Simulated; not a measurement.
**The vacancy V_N in AlN (F-43m) at charge +2**

One charge state (+2) of a vacancy in AlN (F-43m), run in a cell of 96 host atoms with 1 N taken out.

Method: plane-wave PAW DFT, r2SCAN; relaxation and single points of a defect supercell at fixed charge in a uniform background.

## (1) The structure

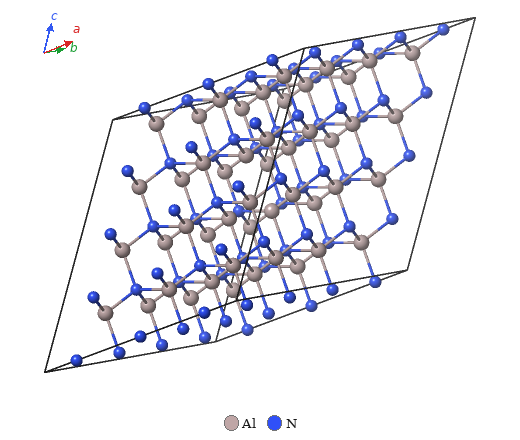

The starting structure, seen slightly off an axis (aluminium light grey, nitrogen blue). Bonds to atoms that aren't drawn are left out. Some periodic images of atoms are drawn too.

The cell holds 95 atoms: 48 Al and 47 N. Its edges and angles: a = 9.269 Å, b = 12.359 Å, c = 12.359 Å, α = 60.0°, β = 60.0°, γ = 60.0°. It derives from AlN (space group F-43m). Nearest the centre at fractional (0.417, 0.562, 0.562): Al84 at 1.89 Å, Al54 at 1.89 Å, Al60 at 1.89 Å, Al53 at 1.89 Å, N61 at 3.09 Å, N30 at 3.09 Å, N55 at 3.09 Å, N24 at 3.09 Å. The cell carries charge +2.

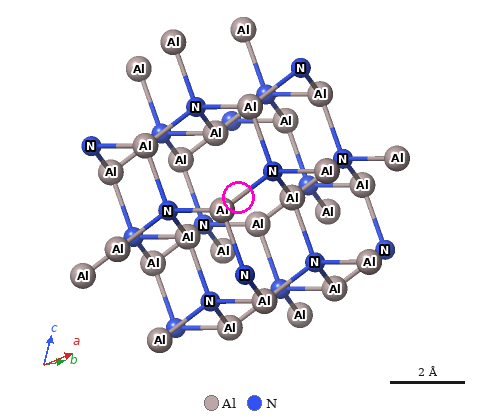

The atoms within 5 Å of the centre. A ring marks the centre wherever it is empty.

The host's dielectric constants go in as inputs: 4.64 for the electrons alone, 8.51 with the ions, computed on the host (DFPT, PBEsol, on the r2SCAN cell), and a cell off the functional's own equilibrium shifts the ionic part.

The cell's shortest repeat is 9.3 Å.

The total moment is held at 1 μB.

## (2) Relaxation, r2SCAN

Random displacements of about 0.05 Å break the site symmetry at the start, so that the relaxation can reach a distorted minimum if there is one. Forces are taken at one point at (¼, ¼, ¼). The cell holds 2 electrons fewer than the neutral one, with a uniform background that keeps it neutral on the whole. The electron count is odd, so at least one spin is unpaired; this run locks the moment at 1 μB.

Contents of qp2_M1.relax/input.yaml:

```yaml
crystal:
  lattice:
    - [0.0, 6.55418986, 6.55418986]
    - [8.73891982, 0.0, 8.73891982]
    - [8.73891982, 8.73891982, 0.0]
  atoms:
    - { symbol: Al, position: [0.0, 0.0, 0.0] }
    - { symbol: "N", position: [0.08333333, 0.0625, 0.0625] }
    - { symbol: Al, position: [0.0, 0.0, 0.25] }
    - { symbol: "N", position: [0.08333333, 0.0625, 0.3125] }
    - { symbol: Al, position: [0.0, 0.0, 0.5] }
    - { symbol: "N", position: [0.08333333, 0.0625, 0.5625] }
    - { symbol: Al, position: [0.0, 0.0, 0.75] }
    - { symbol: "N", position: [0.08333333, 0.0625, 0.8125] }
    - { symbol: Al, position: [0.0, 0.25, 0.0] }
    - { symbol: "N", position: [0.08333333, 0.3125, 0.0625] }
    - { symbol: Al, position: [0.0, 0.25, 0.25] }
    - { symbol: "N", position: [0.08333333, 0.3125, 0.3125] }
    - { symbol: Al, position: [0.0, 0.25, 0.5] }
    - { symbol: "N", position: [0.08333333, 0.3125, 0.5625] }
    - { symbol: Al, position: [0.0, 0.25, 0.75] }
    - { symbol: "N", position: [0.08333333, 0.3125, 0.8125] }
    - { symbol: Al, position: [0.0, 0.5, 0.0] }
    - { symbol: "N", position: [0.08333333, 0.5625, 0.0625] }
    - { symbol: Al, position: [0.0, 0.5, 0.25] }
    - { symbol: "N", position: [0.08333333, 0.5625, 0.3125] }
    - { symbol: Al, position: [0.0, 0.5, 0.5] }
    - { symbol: "N", position: [0.08333333, 0.5625, 0.5625] }
    - { symbol: Al, position: [0.0, 0.5, 0.75] }
    - { symbol: "N", position: [0.08333333, 0.5625, 0.8125] }
    - { symbol: Al, position: [0.0, 0.75, 0.0] }
    - { symbol: "N", position: [0.08333333, 0.8125, 0.0625] }
    - { symbol: Al, position: [0.0, 0.75, 0.25] }
    - { symbol: "N", position: [0.08333333, 0.8125, 0.3125] }
    - { symbol: Al, position: [0.0, 0.75, 0.5] }
    - { symbol: "N", position: [0.08333333, 0.8125, 0.5625] }
    - { symbol: Al, position: [0.0, 0.75, 0.75] }
    - { symbol: "N", position: [0.08333333, 0.8125, 0.8125] }
    - { symbol: Al, position: [0.33333333, 0.0, 0.0] }
    - { symbol: "N", position: [0.41666667, 0.0625, 0.0625] }
    - { symbol: Al, position: [0.33333333, 0.0, 0.25] }
    - { symbol: "N", position: [0.41666667, 0.0625, 0.3125] }
    - { symbol: Al, position: [0.33333333, 0.0, 0.5] }
    - { symbol: "N", position: [0.41666667, 0.0625, 0.5625] }
    - { symbol: Al, position: [0.33333333, 0.0, 0.75] }
    - { symbol: "N", position: [0.41666667, 0.0625, 0.8125] }
    - { symbol: Al, position: [0.33333333, 0.25, 0.0] }
    - { symbol: "N", position: [0.41666667, 0.3125, 0.0625] }
    - { symbol: Al, position: [0.33333333, 0.25, 0.25] }
    - { symbol: "N", position: [0.41666667, 0.3125, 0.3125] }
    - { symbol: Al, position: [0.33333333, 0.25, 0.5] }
    - { symbol: "N", position: [0.41666667, 0.3125, 0.5625] }
    - { symbol: Al, position: [0.33333333, 0.25, 0.75] }
    - { symbol: "N", position: [0.41666667, 0.3125, 0.8125] }
    - { symbol: Al, position: [0.33333333, 0.5, 0.0] }
    - { symbol: "N", position: [0.41666667, 0.5625, 0.0625] }
    - { symbol: Al, position: [0.33333333, 0.5, 0.25] }
    - { symbol: "N", position: [0.41666667, 0.5625, 0.3125] }
    - { symbol: Al, position: [0.33333333, 0.5, 0.5] }
    - { symbol: Al, position: [0.33333333, 0.5, 0.75] }
    - { symbol: "N", position: [0.41666667, 0.5625, 0.8125] }
    - { symbol: Al, position: [0.33333333, 0.75, 0.0] }
    - { symbol: "N", position: [0.41666667, 0.8125, 0.0625] }
    - { symbol: Al, position: [0.33333333, 0.75, 0.25] }
    - { symbol: "N", position: [0.41666667, 0.8125, 0.3125] }
    - { symbol: Al, position: [0.33333333, 0.75, 0.5] }
    - { symbol: "N", position: [0.41666667, 0.8125, 0.5625] }
    - { symbol: Al, position: [0.33333333, 0.75, 0.75] }
    - { symbol: "N", position: [0.41666667, 0.8125, 0.8125] }
    - { symbol: Al, position: [0.66666667, 0.0, 0.0] }
    - { symbol: "N", position: [0.75, 0.0625, 0.0625] }
    - { symbol: Al, position: [0.66666667, 0.0, 0.25] }
    - { symbol: "N", position: [0.75, 0.0625, 0.3125] }
    - { symbol: Al, position: [0.66666667, 0.0, 0.5] }
    - { symbol: "N", position: [0.75, 0.0625, 0.5625] }
    - { symbol: Al, position: [0.66666667, 0.0, 0.75] }
    - { symbol: "N", position: [0.75, 0.0625, 0.8125] }
    - { symbol: Al, position: [0.66666667, 0.25, 0.0] }
    - { symbol: "N", position: [0.75, 0.3125, 0.0625] }
    - { symbol: Al, position: [0.66666667, 0.25, 0.25] }
    - { symbol: "N", position: [0.75, 0.3125, 0.3125] }
    - { symbol: Al, position: [0.66666667, 0.25, 0.5] }
    - { symbol: "N", position: [0.75, 0.3125, 0.5625] }
    - { symbol: Al, position: [0.66666667, 0.25, 0.75] }
    - { symbol: "N", position: [0.75, 0.3125, 0.8125] }
    - { symbol: Al, position: [0.66666667, 0.5, 0.0] }
    - { symbol: "N", position: [0.75, 0.5625, 0.0625] }
    - { symbol: Al, position: [0.66666667, 0.5, 0.25] }
    - { symbol: "N", position: [0.75, 0.5625, 0.3125] }
    - { symbol: Al, position: [0.66666667, 0.5, 0.5] }
    - { symbol: "N", position: [0.75, 0.5625, 0.5625] }
    - { symbol: Al, position: [0.66666667, 0.5, 0.75] }
    - { symbol: "N", position: [0.75, 0.5625, 0.8125] }
    - { symbol: Al, position: [0.66666667, 0.75, 0.0] }
    - { symbol: "N", position: [0.75, 0.8125, 0.0625] }
    - { symbol: Al, position: [0.66666667, 0.75, 0.25] }
    - { symbol: "N", position: [0.75, 0.8125, 0.3125] }
    - { symbol: Al, position: [0.66666667, 0.75, 0.5] }
    - { symbol: "N", position: [0.75, 0.8125, 0.5625] }
    - { symbol: Al, position: [0.66666667, 0.75, 0.75] }
    - { symbol: "N", position: [0.75, 0.8125, 0.8125] }
  host:
    repeats: [3, 4, 4]
    atoms:
      - { symbol: Al, position: [0.0, 0.0, 0.0] }
      - { symbol: "N", position: [0.25, 0.25, 0.25] }
total_charge: 2
basis:
  ecutwfc: 500
  xc_grid: 2
hamiltonian:
  xc: r2scan
  pseudopotentials: { kind: paw, paw: { folder: soft_1 } }
kpoints:
  mp_grid: { grid: [1, 1, 1], shift: [0.25, 0.25, 0.25] }
magnetization:
  spin_polarized: true
  initial_magnetization: 1
  spin_locking: { lock_magnetization: hard }
scf:
  occupations: { method: fixed }
  max_iter: 80
output:
  forces: true
  charged_corrections:
    epsilon: 4.64
    static_epsilon: 8.51
    defect_position: [0.416667, 0.5625, 0.5625]
relax:
  f_tol: 0.02
  max_steps: 80
  random_displacement: { amplitude: 0.05, seed: 8312 }
checkpoint:
  write: "../qp2_M1.relax.run"
  compress: false
  write_wavefunctions: true
  write_every: 100000
```

Run with:

```bash
$ dft run input.yaml --threads 4 --pin off --max-ram 15073MiB --backend cpu --events-out ev --progress --plain --runs-dir out
```

Numbers of over 12 decimals in the logs are rounded to 6 here.

Output:

```text
[... repeated set-up lines and file paths are left out, and long positions are rounded to six places ...]
Warning: This run holds its total moment fixed (magnetization.spin_locking.lock_magnetization: hard) and mixes its density by anderson or broyden (scf.mixing.algorithm, typed or taken by auto). [...]
Engine: dft, aarch64-unknown-linux-gnu
Pseudopotentials: kind: paw
Pseudopotential: Al, paw, valence charge 3, recommended cutoff 500 eV (meta_gga), soft_1/Al.paw
Pseudopotential: N, paw, valence charge 5, recommended cutoff 500 eV (meta_gga), soft_1/N.paw
Functional definition: r2SCAN
  parameter k0 = 0.174
  parameter k1 = 0.065
  parameter a1 = 4.9479
  exchange = r2scan_x(k0 = k0, k1 = k1, a1 = a1)
  correlation = r2scan_c
Crystal: 95 atoms, lattice volume = 1001.070 Å³
Basis set: ecut = 500 eV, 25403 PW (Γ), exchange–correlation on 144×192×192 points (8 copies of the dense FFT grid, shifted against one another)
Bands: 284, of which v1, the nominal top of the filled ones, is band 189 counted from 1 (188 counted from 0)
Symmetry: 1 space group operations
k-points: 1
Non-local potential: Al, projectors of the file, l = 0: 2, l = 1: 2, l = 2: 1
Non-local potential: N, projectors of the file, l = 0: 2, l = 1: 2, l = 2: 1
PAW form: soft (Blöchl's): semilocal exchange-correlation on the pseudo side does not see the compensation charge
PAW frozen core: Al, regenerated for the run's functional (the file was generated under x = pbe(κ = 0.804, μ = 0.219515), c = pbe(β = 0.066725))
PAW frozen core: N, regenerated for the run's functional (the file was generated under x = pbe(κ = 0.804, μ = 0.219515), c = pbe(β = 0.066725))
PAW one-centre angular grid: Al, 302 points (default); XC on 160 Gauss nodes
PAW one-centre angular grid: N, 302 points (default); XC on 160 Gauss nodes
Initial density: superposition of atomic densities (chi_scale 0.1, normalization cell, long waves kept (reshape's long-wave potential 0.20 eV rms))
Starting moments: Σ|m| = 1 μB on 95 of 95 sites
Initial wavefunctions: pseudopotential atomic-orbital guess
Functional: x = r2scan, c = r2scan; τ floored in thin density (d = 2e-4 eV/Å³)
SCF iter   1: F=—  HF=-44244.120344 eV  |F-HF|=—  |Δ(HF+E_count)|=         —  Δρ=7.01e-2 (↑6.95e-2 ↓7.01e-2)  dr2=2.48e2  dr2_τ=6.67e0  dr2_m=6.20e-2  M=1.000 μB ∫|m|=1.012 μB  β_m=1.20  ethr=3.10e-3  ⟨swp⟩=5.0  Hψ=1785  notcnv=0  defer=179
preconditioner: auto → Resta (q_TF=auto, 2.318 Å⁻¹)  ε∞=3.2  [insulator: Δε(μ)=2.000 eV  Ē_g=15.283 eV  n_scr=206 (ndim 8)  ℏωp=22.8 eV  f_vac=0.000  ε∞_Penn≈3.2]
spin=Collinear: Resta preconditioning applied to the charge; magnetization (m = ρ↑ − ρ↓) channel mixes plain (no charge-response kernel on spin).
SCF iter   2: F=—  HF=-44194.427748 eV  |F-HF|=—  |Δ(HF+E_count)|=    4.97e1  Δρ=3.52e-2 (↑3.52e-2 ↓3.50e-2)  dr2=6.41e1  dr2_τ=5.60e-1  dr2_m=1.56e-3  M=1.000 μB ∫|m|=1.076 μB  β_m=1.20  ethr=3.10e-3  ⟨swp⟩=3.0  Hψ=976  notcnv=0  defer=185  κ⁻¹=1.0e0(r=1)
SCF iter   3: F=—  HF=-44186.860335 eV  |F-HF|=—  |Δ(HF+E_count)|=    7.57e0  Δρ=1.83e-2 (↑1.77e-2 ↓1.83e-2)  dr2=8.56e0  dr2_τ=8.84e-2  dr2_m=7.77e-2  M=1.000 μB ∫|m|=1.245 μB  β_m=1.20  ethr=3.10e-3  ⟨swp⟩=3.0  Hψ=877  notcnv=0  defer=183  κ⁻¹=7.2e-2(r=2)
SCF iter   4: F=—  HF=-44187.833567 eV  |F-HF|=—  |Δ(HF+E_count)|=   9.73e-1  Δρ=1.31e-2 (↑1.29e-2 ↓1.31e-2)  dr2=4.18e0  dr2_τ=4.75e-2  dr2_m=3.95e-3  M=1.000 μB ∫|m|=1.231 μB  β_m=1.20  ethr=2.27e-3  ⟨swp⟩=2.0  Hψ=732  notcnv=0  defer=184  κ⁻¹=8.0e-3(r=3)
SCF iter   5: F=—  HF=-44188.161019 eV  |F-HF|=—  |Δ(HF+E_count)|=   3.27e-1  Δρ=3.85e-3 (↑3.66e-3 ↓3.85e-3)  dr2=4.95e-1  dr2_τ=4.68e-3  dr2_m=7.64e-3  M=1.000 μB ∫|m|=1.348 μB  β_m=1.20  ethr=1.11e-3  ⟨swp⟩=3.0  Hψ=677  notcnv=0  defer=186  κ⁻¹=1.0e-3(r=4)
SCF iter   6: F=—  HF=-44188.193876 eV  |F-HF|=—  |Δ(HF+E_count)|=   3.29e-2  Δρ=1.81e-3 (↑1.81e-3 ↓1.77e-3)  dr2=8.54e-2  dr2_τ=1.95e-3  dr2_m=4.56e-3  M=1.000 μB ∫|m|=1.199 μB  β_m=1.20  ethr=1.31e-4  ⟨swp⟩=2.0  Hψ=872  notcnv=0  defer=186  κ⁻¹=9.1e-4(r=5)
SCF iter   7: F=—  HF=-44188.218942 eV  |F-HF|=—  |Δ(HF+E_count)|=   2.51e-2  Δρ=1.05e-3 (↑8.18e-4 ↓1.05e-3)  dr2=3.33e-2  dr2_τ=3.75e-4  dr2_m=1.20e-3  M=1.000 μB ∫|m|=1.184 μB  β_m=1.20  ethr=2.27e-5  ⟨swp⟩=2.5  Hψ=714  notcnv=0  defer=187  κ⁻¹=1.3e-4(r=6)
SCF iter   8: F=—  HF=-44188.220587 eV  |F-HF|=—  |Δ(HF+E_count)|=   1.64e-3  Δρ=5.75e-4 (↑5.13e-4 ↓5.75e-4)  dr2=9.61e-3  dr2_τ=1.49e-4  dr2_m=4.50e-4  M=1.000 μB ∫|m|=1.185 μB  β_m=1.20  ethr=8.85e-6  ⟨swp⟩=2.5  Hψ=695  notcnv=0  defer=187  κ⁻¹=6.4e-5(r=7)
SCF iter   9: F=—  HF=-44188.221319 eV  |F-HF|=—  |Δ(HF+E_count)|=   7.32e-4  Δρ=2.91e-4 (↑2.60e-4 ↓2.91e-4)  dr2=2.13e-3  dr2_τ=2.76e-5  dr2_m=4.32e-5  M=1.000 μB ∫|m|=1.183 μB  β_m=1.20  ethr=2.55e-6  ⟨swp⟩=2.0  Hψ=673  notcnv=0  defer=187  κ⁻¹=1.1e-5(r=8)
SCF iter  10: F=—  HF=-44188.221791 eV  |F-HF|=—  |Δ(HF+E_count)|=   4.72e-4  Δρ=1.47e-4 (↑1.47e-4 ↓1.47e-4)  dr2=5.69e-4  dr2_τ=8.02e-6  dr2_m=7.03e-6  M=1.000 μB ∫|m|=1.183 μB  β_m=1.20  ethr=5.65e-7  ⟨swp⟩=2.0  Hψ=674  notcnv=0  defer=187  κ⁻¹=1.1e-5(r=8)
[...]
relax step   6: F+E_penalty+E_count = -44191.97477187 eV  Δ(F+E_penalty+E_count) = -2.357e-3 eV  max|allowed force component| = 2.984e-2 eV/Å  Δτ_max = 0.0049 Å  (7 SCF iters, dr2 threshold 4.17e-7 eV, accepted)
[...]
relax step   7: F+E_penalty+E_count = -44191.97503917 eV  Δ(F+E_penalty+E_count) = -2.673e-4 eV  max|allowed force component| = 6.556e-3 eV/Å  Δτ_max = 0.0013 Å  (7 SCF iters, accepted)
NSCF: frozen V_eff on 1 k-points
the band table was solved once a step of the walk had ended and its energy, with any forces and stress, was formed, with the checks that follow a solve (3138 applications of the Hamiltonian). They found nothing against the state; [...]
iter 1 solved again at ethr=1.50e-12 eV; its pass at ethr=3.10e-3 eV (dr2=5.65e-9 eV) is discarded
SCF iter   1: F=—  HF=-44191.975039 eV  |F-HF|=—  |Δ(HF+E_count)|=         —  Δρ=4.73e-7 (↑4.70e-7 ↓4.73e-7)  dr2=5.66e-9  dr2_τ=5.71e-11  dr2_m=3.10e-11  M=1.000 μB ∫|m|=1.100 μB  β_m=1.20  ethr=1.50e-12  ⟨swp⟩=3.0  Hψ=1959  notcnv=0
SCF iter   2: F=-44191.975039 eV  HF=-44191.975039 eV  |F-HF|=1.51e-9  |Δ(HF+E_count)|=   1.28e-9  Δρ=3.52e-7 (↑3.51e-7 ↓3.52e-7)  dr2=3.25e-9  dr2_τ=3.03e-11  dr2_m=1.49e-12  M=1.000 μB ∫|m|=1.100 μB  ethr=1.50e-12  ⟨swp⟩=2.0  Hψ=755  notcnv=0
SCF 8 converged in 2 iterations: F = -44191.975039 eV  dr2 = 3.25e-9
NSCF: frozen V_eff on 1 k-points
the band table was solved once a step of the walk had ended and its energy, with any forces and stress, was formed, with the checks that follow a solve (2027 applications of the Hamiltonian). They found nothing against the state; [...]
SCF converged after 2 iterations
Stability not checked: this state was not tested for a lower state beside it, because the mixer in use, unlike msr1, does not test its closes by its own steps (another_mixer; see scf.mixing.algorithm and scf.lower_state_search)
Magnetization: 1.0000 μB (189.0000 up, 188.0000 down)
Absolute magnetization: 1.1031 μB (∫|ρ↑−ρ↓|, with the PAW one-centre terms)
Spin contamination: 0.0039 ħ² per cell (⟨S²⟩ above its minimum at these occupations)
Per-site moments (μB) at R_I (Å): [(1.4256483550907368e-6, 0.780399), (5.24005615334924e-5, 0.777855), (-1.050262569566387e-5, 0.777855), [... 92 left out ...]
Free energy (F): -44191.975039 eV
Harris-Foulkes:  -44191.975039 eV  (|F-HF|=1.51e-9)
Internal energy: -44191.975039 eV  (E = F + TS)
E sigma→0 (E₀):  -44191.975039 eV
Fermi energy:    7.032682 (↑ 7.032682, ↓ 6.636452) eV
--- Per-component energies (eV) ---
  E_band       = 507.355295
  E_kinetic    = 7406.976943
  E_local      = -10243.534273  (includes V_loc(G=0)·N_el)
  E_nonlocal   = 2057.339573
  E_hartree    = 3845.117026
  E_xc         = -4539.425892
  E_vxc        = -5541.299279  (∫ρ·V_xc dr)
  E_paw        = -28907.383880  (= ΣΔE_a)
  E_vpaw       = -1157.695418  (= ΣTr[D̂ρ^β])
  E_aug_tail   = -0.000396  (compensation charges beyond the density's cutoff)
  E_vtau       = 295.333911  (kinetic-family band-sum trace: ∫τ·v_τ [+ j·A + Jᵃ·Aᵃ] dr)
  E_ewald      = -13806.789406
  E_core_change = -4.274734  (= ΣΔE_core)
  E_smearing   = -0.000000  (= −TS)
  E_closure    = -0.000000  (closes the sum)
  E_deformation_potential = 34.176913  (in the stress; not in F)
  Σ components = -44191.975039   (vs F -44191.975039, Δ=0.00e0)
--- Forces (eV/Å), atoms counted from 1 ---
  atom   1  Al    -0.00250289     0.00080921     0.00186573
  atom   2  N      0.00090714    -0.00128503     0.00009073
  [... 21 atoms left out ...]
  atom  24  N      0.00057963    -0.00229145     0.00053589
  [... 5 atoms left out ...]
  atom  30  N      0.00030438    -0.00363543     0.00085054
  [... 17 atoms left out ...]
  atom  48  N      0.00067279    -0.00039044     0.00025221
  [... 4 atoms left out ...]
  atom  53  Al    -0.00256272     0.00221541    -0.00421843
  atom  54  Al    -0.00126969     0.00302862    -0.00115026
  atom  55  N     -0.00007650    -0.00259057     0.00049804
  [... 4 atoms left out ...]
  atom  60  Al     0.00231551     0.00252394    -0.00013560
  atom  61  N     -0.00067497    -0.00272331     0.00167576
  [... 22 atoms left out ...]
  atom  84  Al     0.00151316     0.00416166    -0.00135044
  atom  85  N     -0.00124769    -0.00319106     0.00072535
  [... 10 atoms left out ...]
  max |Σ_I F_I| component: 1.10e-2 eV/Å
--- Charged-cell corrections in eV (Makov–Payne, q = +2.000 e, ε = 8.510) ---
  F (periodic)     = -44191.975039  (uncorrected; the corrections below are reported, never added to it)
  E_corr1          = +0.963811  (monopole, q²α_M/2εL)
  F Makov-Payne    = -44191.011228  (F + E_corr1; no measured alignment; for a localised charge, not one spread in a band: unchecked)
  no potential alignment in this run, which stands beside a crystal: run the host's input off dft write-host-input, and read the two finished runs by dft place-levels (neither reads a slab, a wire or a sheet, whose cell leaves a vacuum)
--- Band table (eV) ---
  k-point 0 ↑: bands = ["-9.0472", "-8.5076", "-8.3586", "-8.3366", [... 276 left out ...] "18.3135", "18.3491", "18.4034", "18.5357"]
  k-point 0 ↓: bands = ["-9.0340", "-8.4921", "-8.3429", "-8.3178", [... 276 left out ...] "18.3426", "18.3667", "18.4066", "18.5518"]
--- Relaxed structure (7 steps of the walk, 7 accepted, 0 SCFs on fresh bases) ---
  F+E_penalty+E_count = -44191.97503917 eV   max|allowed force component| = 6.556e-3 eV/Å
  atoms:
    - { symbol: Al, position: [-0.000506, -8.021012514889436e-5, 0.000652] }
    - { symbol: N, position: [0.082924, 0.062377, 0.063108] }
    [... 21 atoms left out ...]
    - { symbol: N, position: [0.082087, 0.562956, 0.812755] }
    [... 5 atoms left out ...]
    - { symbol: N, position: [0.082117, 0.811971, 0.563702] }
    [... 17 atoms left out ...]
    - { symbol: N, position: [0.416773, 0.311889, 0.812684] }
    [... 4 atoms left out ...]
    - { symbol: Al, position: [0.323560, 0.492445, 0.493148] }
    - { symbol: Al, position: [0.322365, 0.492007, 0.774016] }
    - { symbol: N, position: [0.416518, 0.562973, 0.812652] }
    [... 4 atoms left out ...]
    - { symbol: Al, position: [0.322393, 0.773262, 0.492716] }
    - { symbol: N, position: [0.416530, 0.811863, 0.563727] }
    [... 22 atoms left out ...]
    - { symbol: Al, position: [0.695668, 0.492240, 0.492952] }
    - { symbol: N, position: [0.748127, 0.562943, 0.563693] }
    [... 10 atoms left out ...]
```

Wall time 5.3 min (4 threads of Arm Neoverse V2, shared host); peak memory 4.4 GiB; 21 min of CPU time.

[end of part 1 of 2]

[Logs are printed without paths, hosts, clocks, repeated set-up lines and the standing remarks that a program may print on its own settings, such as how far it seeks lower states.]

[Hosts, paths, dates, database ids (printed as entryN), source tags and the programs' standing remarks are cut or masked in the printed files.]

[A defect's name tells the site on which it was built; relaxed atoms can leave that site.]

[For some hosts the program warned that the k-mesh of the response run may be too coarse for force constants and the static dielectric constant; such warnings are not shown here.]
